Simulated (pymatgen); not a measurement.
# X-ray and neutron powder patterns of RbAuBr₃

RbAuBr₃, cubic, space group Pm3̄m (No. 221), a = 5.437 Å (computed by DFT). Both patterns were computed from this one structure by kinematic theory, for X-rays of 0.5 Å and neutrons of 1.909 Å (nuclear scattering alone). The axis Q = 4π sin θ/λ doesn’t depend on the wavelength, so lines of the same planes stand at the same place.

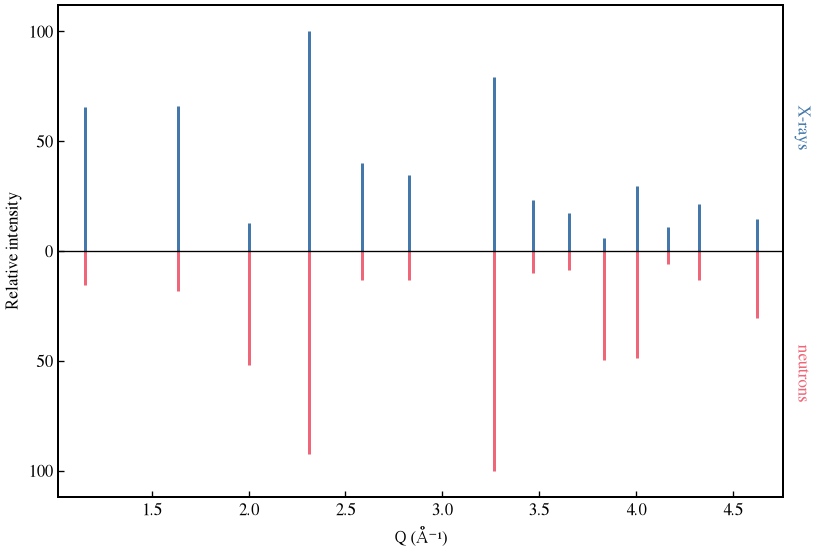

In the range that both cover, (200) (d = 2.719 Å) is the strongest line with X-rays and (220) (d = 1.922 Å) with neutrons. (311) goes from 6 % with X-rays to 50 % with neutrons. (100) goes from 66 % with X-rays to 15 % with neutrons. X-rays scatter from electrons, so Au with 79 of them outweighs Br with 35, and the atoms' scattering falls off towards high Q. Neutrons scatter from nuclei, without such a fall-off, and with scattering lengths that have nothing to do with the number of electrons: 7.6 fm for Au, 7.1 fm for Rb and 6.8 fm for Br. Both patterns are scaled to their strongest line in the range shown; lines under about 1 % are missing. The structure is taken as given: this run doesn't tell whether it is the form that the compound takes at room conditions.

Run times and hardware (pymatgen, RbAuBr3), all on 1 thread of Arm Neoverse N1, shared host:

| run | wall time |
| --- | --- |
| X-ray powder pattern | 6.1 s |
| neutron powder pattern | 3.1 s |
